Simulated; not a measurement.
# The substitutional impurity Sb_O in LiTaO3 (R3c) at charge −1, part 2 of 2

One charge state (−1) of a substitutional impurity in LiTaO3 (R3c), run in a cell of 80 host atoms with 1 O taken out and 1 Sb put in.

Plane-wave PAW DFT, PBEsol; relaxation and single points of a defect supercell at fixed charge in a uniform background.

So far: Set-up; Relaxing the atoms, PBEsol.

## Step 2: Relaxing the atoms, PBEsol (continued)

Level of this step: plane-wave PAW DFT, PBEsol; relaxation of all atoms of a defect supercell at fixed charge in a uniform background.

Step by step (22 of 23):

```tsv
step	energy less that of the first step (eV)	largest force component (eV/Å)
1	0.0000	28.6861
2	-8.5656	7.7152
3	-12.6634	3.5939
4	-14.3993	1.7156
5	-15.2025	0.6703
6	-15.5741	0.6863
7	-15.8949	0.4536
8	-15.9309	0.7781
9	-16.0568	0.5713
10	-16.1721	0.3543
11	-16.2327	0.2613
13	-16.2675	0.2521
14	-16.2902	0.0922
15	-16.2993	0.0678
16	-16.3203	0.1028
17	-16.3274	0.0852
18	-16.3340	0.0693
19	-16.3375	0.0632
20	-16.3395	0.0369
21	-16.3408	0.0245
22	-16.3415	0.0181
23	-16.3423	0.0173
```

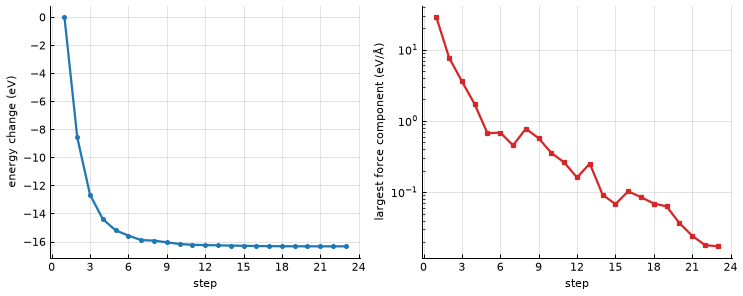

Energy and largest force along the relaxation.

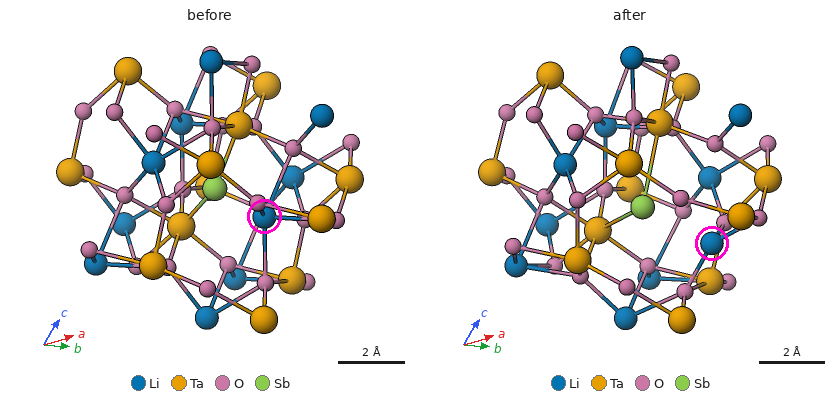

Before and after: the atoms that start within 5 Å of the centre. Li42, which moves most, is ringed if it is among them.

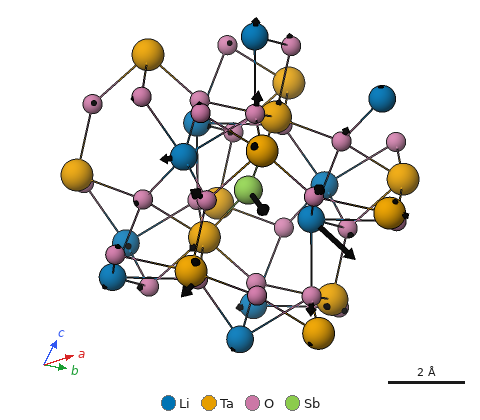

Displacements in the relaxation from the typed sites near the centre, exaggerated; the longest in the cell stands for 1.20 Å.

The atoms that moved most (Å, from the sites as typed, ahead of the random displacement):

```tsv
atom	dx	dy	dz	length
Li42	-0.068	1.121	0.413	1.196
Sb56	0.625	0.790	-0.282	1.046
O49	-0.324	0.074	-0.283	0.437
O50	0.206	-0.223	-0.277	0.411
O57	0.262	-0.261	0.135	0.394
O8	0.373	-0.005	0.047	0.376
O67	-0.225	0.222	-0.071	0.324
Li51	-0.126	-0.133	-0.255	0.314
```

The largest force component ends at 0.0173 eV/Å, within the tolerance of 0.02 eV/Å. The energy fell by 16.34 eV, counted from the randomly displaced start.

Neighbours of Sb56 at the end:

```tsv
atom	distance (Å)
Li42	2.443
Ta3	2.632
Li51	2.733
Ta54	2.746
O8	2.795
O50	2.818
Ta44	2.889
Ta63	2.894
O49	2.939
O67	2.940
```

## Step 3: Single point on the relaxed structure

Defect states can disperse in a cell of this size, so the energy is taken again at a 2×2×2 shifted mesh, on the relaxed structure. This run also reports how far each state near the gap is spread.

The sampling is now a 2×2×2 shifted mesh.

Contents of qm1.point/input.yaml:

```yaml
crystal:
  checkpoint: "../qm1.relax.run"
  host: checkpoint
total_charge: -1
basis:
  ecutwfc: 420
  xc_grid: 2
hamiltonian:
  xc: pbesol
kpoints:
  mp_grid: { grid: [2, 2, 2], shift: [0.5, 0.5, 0.5] }
scf:
  occupations: { method: fermi_dirac, width: 0.01 }
  max_iter: 100
output:
  forces: true
  eigenvalues: true
  charged_corrections:
    epsilon: [5.06, 5.06, 5.17]
    static_epsilon: [42.66, 42.66, 37.55]
    defect_position: [0.682271, 0.362498, 0.558533]
  eigenstates: { localisation: true }
  populations: true
  band_densities: [{ bands: [v1, v1] }, { bands: [c1, c1] }]
  write_density: true
  write_potential: true
  volumetric_format: npy
  elf: true
checkpoint:
  read: "../qm1.relax.run"
  write: "../qm1.point.run"
  compress: false
  write_wavefunctions: false
  write_every: 100000
```

The run is started by

```sh
$ dft run input.yaml --threads 4 --pin off --max-ram 7536MiB --backend cpu --events-out ev --progress --plain --runs-dir out
```

Numbers of over 12 decimals in the logs are rounded to 6 here.

Output:

```text
[...]
crystal.checkpoint: the structure is that of <dir>, a `relax` run, at its step 23: its result, under pbesol at a charge of -1 e; 80 atoms read, 0 with a starting moment; crystal.structure_sha256 for this input is
[...]
Crystal: 80 atoms, lattice volume = 840.170 Å³
Basis set: ecut = 420 eV, 16399 PW (Γ), exchange–correlation on 150×150×150 points (8 copies of the dense FFT grid, shifted against one another)
Bands: 357, of which v1, the nominal top of the filled ones, is band 277 counted from 1 (276 counted from 0)
Symmetry: 1 space group operations
[...]
k-points: 4 of 8 (time reversal used)
[...]
Stability of the state it starts from, as read at its close in the unpolarized treatment: not read negative (Ritz values of 1 − χ₀K, real part plus size of imaginary part, from 1.1 to 1.3, by its mixing steps under no symmetry)
[...]
iter 1 solved again at ethr=6.13e-7 eV; its pass at ethr=3.10e-3 eV (dr2=3.40e-3 eV) is discarded
[...]
SCF iter   7: F=-192999.246559 eV  HF=-192999.246559 eV  |F-HF|=9.20e-9  |Δ(HF+E_count)|=   6.30e-8  Δρ=1.83e-6  dr2=3.99e-8  ethr=1.81e-11  ⟨swp⟩=11.0  Hψ=8276  notcnv=0
SCF 1 converged in 7 iterations: F = -192999.246559 eV  dr2 = 3.99e-8
[...]
SCF converged after 7 iterations
Free energy (F): -192999.246559 eV
[...]
Internal energy: -192999.246559 eV  (E = F + TS)
E sigma→0 (E₀):  -192999.246559 eV
Fermi energy:    11.248494 eV
[...]
--- Forces (eV/Å), atoms counted from 1 ---
  atom   1  Li     0.00539597    -0.00202371     0.00648301
  atom   2  Li     0.00074386     0.00107301     0.00771686
  atom   3  Ta     0.01773111    -0.00657858    -0.04157280
  [... 11 atoms left out ...]
  atom  15  O     -0.04347151     0.00037512     0.03635334
  [... 21 atoms left out ...]
  atom  37  O      0.00108375    -0.01335602     0.01276707
  [... 13 atoms left out ...]
  atom  51  Li    -0.00616051    -0.00653572     0.00430192
  [... 2 atoms left out ...]
  atom  54  Ta     0.00136114     0.04336013    -0.09116713
  atom  55  O     -0.00216942    -0.00264329     0.04520124
  atom  56  Sb    -0.00183572    -0.00784272    -0.00058706
  [... 1 atom left out ...]
  atom  58  O      0.02374285    -0.01394456     0.06922660
  atom  59  O      0.02031795     0.00852930     0.00680067
  [... 8 atoms left out ...]
  atom  68  O     -0.00139660    -0.01700677     0.01544978
  [... 12 atoms left out ...]
  max |Σ_I F_I| component: 1.11e-4 eV/Å
[...]
F Makov-Payne    = n/a  (the rows are of the electrons' constant alone; dft place-levels tells what screens the charge)
[...]
--- Band table (eV) ---
[...]
[... further k-points left out ...]
--- Löwdin populations: 80 sites ---
  site symbol       q [e]
     0     Li      2.2839
     1     Li      2.2861
     2     Ta     11.6185
  [... 11 atoms left out ...]
    14      O      6.7354
  [... 21 atoms left out ...]
    36      O      6.7242
  [... 13 atoms left out ...]
    50     Li      2.3011
  [... 2 atoms left out ...]
    53     Ta     11.5010
    54      O      6.7177
    55     Sb     15.3570
  [... 1 atom left out ...]
    57      O      6.7380
    58      O      6.7449
  [... 8 atoms left out ...]
    67      O      6.7470
  [... 12 atoms left out ...]
  spilling = 0.005388 (of n_electrons = 554.000000)
--- Band densities, each state counted as filled ---
  window                                       electrons  max residual (eV)  cut levels
  bands: [v1, v1]                               2.000000             3.3e-9           0
  bands: [c1, c1]                               2.000000             7.3e-5           0
```

Wall time 88 s (4 threads of Arm Neoverse V2, shared host); peak memory 5.1 GiB.

The column dr2 measures how far the density is from self-consistency, as an energy; F and HF (Harris–Foulkes) agree once it is small.

Under PBEsol at a 2×2×2 shifted mesh the largest force component on this structure is 0.13 eV/Å, so it isn't at rest in these settings.

From eigenstates.tsv, first k-point; energies on the run's zero. The participation number counts the atoms that a state is spread over, of 80; bands count from 0.

```tsv
spin	band	energy (eV)	occupation	participation	largest share on	share
both	271	7.995	2.00	21.1	O46	0.12
both	272	8.017	2.00	19.4	O57	0.13
both	273	8.097	2.00	11.2	O36	0.22
both	274	9.957	2.00	7.1	Sb56	0.33
both	275	10.058	2.00	7.2	Sb56	0.31
both	276	10.598	2.00	7.4	Sb56	0.33
both	277	11.886	0.00	23.8	Ta64	0.09
both	278	11.962	0.00	25.9	Ta33	0.08
both	279	12.039	0.00	30.4	Ta53	0.07
both	280	12.064	0.00	30.8	Ta23	0.07
both	281	12.203	0.00	29.6	Ta54	0.10
```

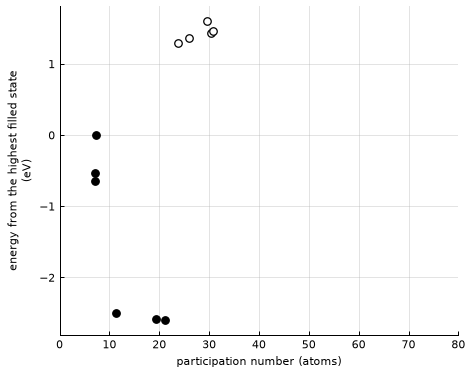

States next to the filling edge at the first k-point: energy against spread. Filled marks are occupied, open marks empty.

Under PBEsol at the first k-point of a 2×2×2 shifted mesh, the highest filled state is spread over 7 of 80 atoms, and the lowest empty one, 1.29 eV above it, is spread over 24 of 80 atoms.

Löwdin populations of the atoms near the centre, and their excess over far atoms of the same element, which can also hold differences between inequivalent host sites (the log counts sites from 0):

```tsv
atom	distance from the centre (Å)	electrons	excess
Sb56	1.05	15.357	-
Ta3	2.13	11.618	0.254
Ta54	2.19	11.501	0.137
Li51	2.50	2.301	0.017
O58	2.63	6.738	0.001
O59	2.80	6.745	0.008
O37	2.80	6.724	-0.012
O15	2.86	6.735	-0.001
```

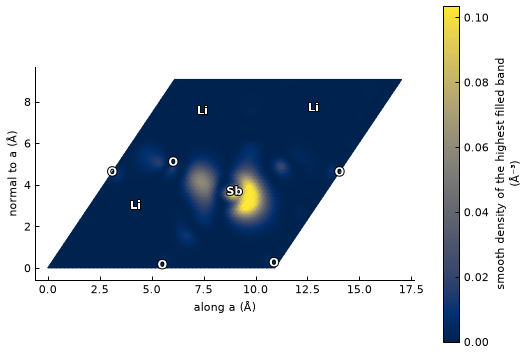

Smooth density of the highest filled band in the ac plane at fractional y = 0.362, through the centre, with atoms of Li and O and Sb within 0.45 Å of it.

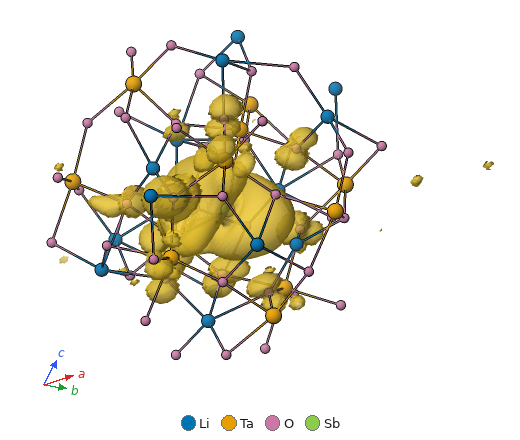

Surface of smooth density of the highest filled band = 0.014 Å⁻³, which holds about 70 % of the integral of its size. Atoms within 5.5 Å of the centre are drawn.

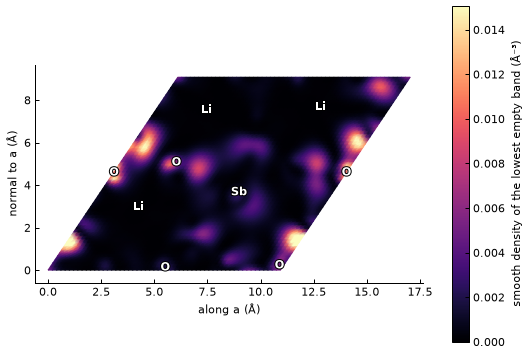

Smooth density of the lowest empty band in the ac plane at fractional y = 0.362, through the centre, with atoms of Li and O and Sb within 0.45 Å of it.

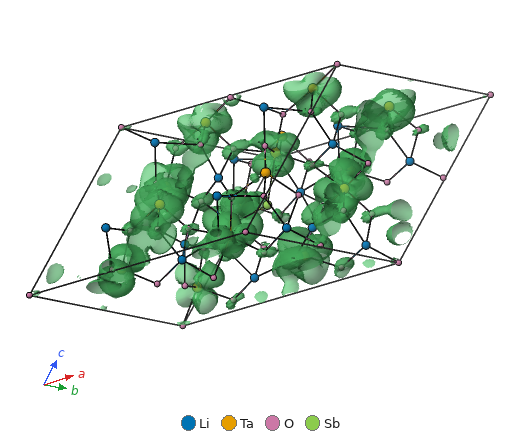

Surface of smooth density of the lowest empty band = 0.0049 Å⁻³, which holds about 70 % of the integral of its size. Bonds to atoms that aren't drawn are left out.

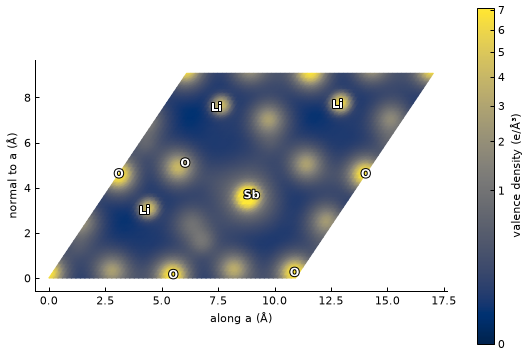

Valence density in the ac plane at fractional y = 0.362, through the centre, with atoms of Li and O and Sb within 0.45 Å of it. It is the smooth field of the valence electrons, not physical close to the nuclei. The colour scale is stretched toward low values.

## Step 4: What came out

```
charge                                                                 : −1
total moment                                                           : none, the run has no spin polarisation
energy gained in the first finished relaxation of this state as set up : 16.34 eV, from the randomly displaced start
largest displacement from the ideal sites                              : 1.20 Å
neighbours of Sb56                                                     : Li 2.44, Ta 2.63, Li 2.73, Ta 2.75, O 2.80, O 2.82 Å
move of Sb56 off its site                                              : 1.05 Å
highest filled state at the first k-point                              : spread over 7 of 80 atoms
lowest empty state at the first k-point                                : 1.29 eV above it, spread over 24 of 80 atoms
```

In words: At charge −1 the cell relaxes by 16.34 eV from its start (a figure that depends in part on that start) in its first finished relaxation; after the last one (PBEsol) atoms stand up to 1.20 Å from the ideal sites; at the first k-point the highest filled state is spread over 7 of 80 atoms and the lowest empty one lies 1.29 eV above it. The energy fell by 16.342 eV from the randomly displaced start; against the sites as typed, Li42 ends farthest off, by 1.20 Å. Sb56 ends 1.05 Å from where it was put, so the defect's name tells the start alone. Keep in mind: PBEsol makes the gap too small and tends to spread out bound carriers; spin–orbit coupling, which can matter with heavy atoms, is left out; force components of up to 0.13 eV/Å remain in a run at the final settings.

[Logs are printed without paths, hosts, clocks, repeated set-up lines and the standing remarks that a program may print on its own settings, such as how far it seeks lower states.]

[Hosts, paths, dates, database ids (printed as entryN), source tags and the programs' standing remarks are cut or masked in the printed files.]

[A defect's name tells the site on which it was built; relaxed atoms can leave that site.]

[For some hosts the program warned that the k-mesh of the response run may be too coarse for force constants and the static dielectric constant; such warnings are not shown here.]
